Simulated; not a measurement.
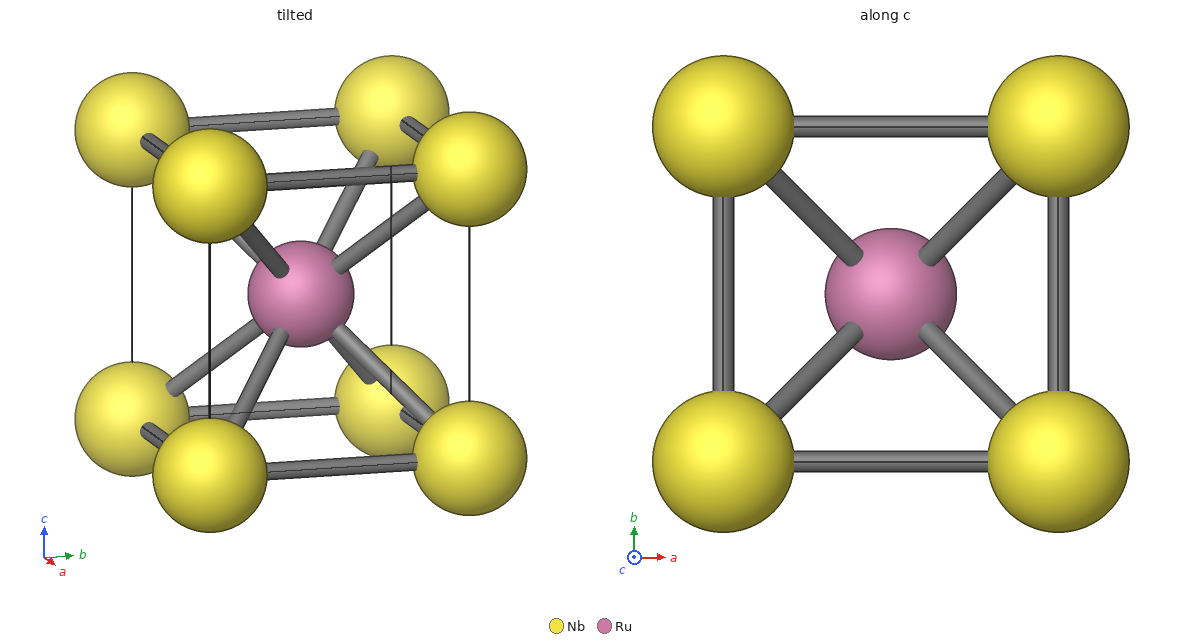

Drawn in the ball-and-stick manner and seen slightly off an axis and along the c axis. Thin lines show the conventional unit cell, with boundary atoms drawn in all their periodic places. Cell: a = 3.030 Å, b = 3.030 Å, c = 3.312 Å, α = 90.00°, β = 90.00°, γ = 90.00°.

Give a description of the structure.

- Its composition is NbRu.
- The space group is P4/mmm (No. 123); the lattice is primitive tetragonal.
- The cell holds 2 atoms (1 Nb, 1 Ru), Z = 1.
- Each Nb is bonded to eight Ru and four Nb (about 2.7 Å to Ru, 3.0 Å to Nb). The Ru atoms are each bonded to eight Nb and four Ru (about 2.7 Å to Nb, 3.0 Å to Ru). Not all metal-metal contacts are counted.
- The bonds build a three-dimensional framework.

The cell started as a structure as deposited in the Crystallography Open Database. The cell was then strained or its atoms displaced on purpose. The program was used for an electronic-structure calculation on it.

At this level of theory the cell isn't at rest (compressed, at 13 GPa), so its distances can differ from those at equilibrium, the more so the softer the solid.

The run behind this (2 atoms in its input) took 19 s (wall time) on one thread (processor not recorded). The program was a development build.
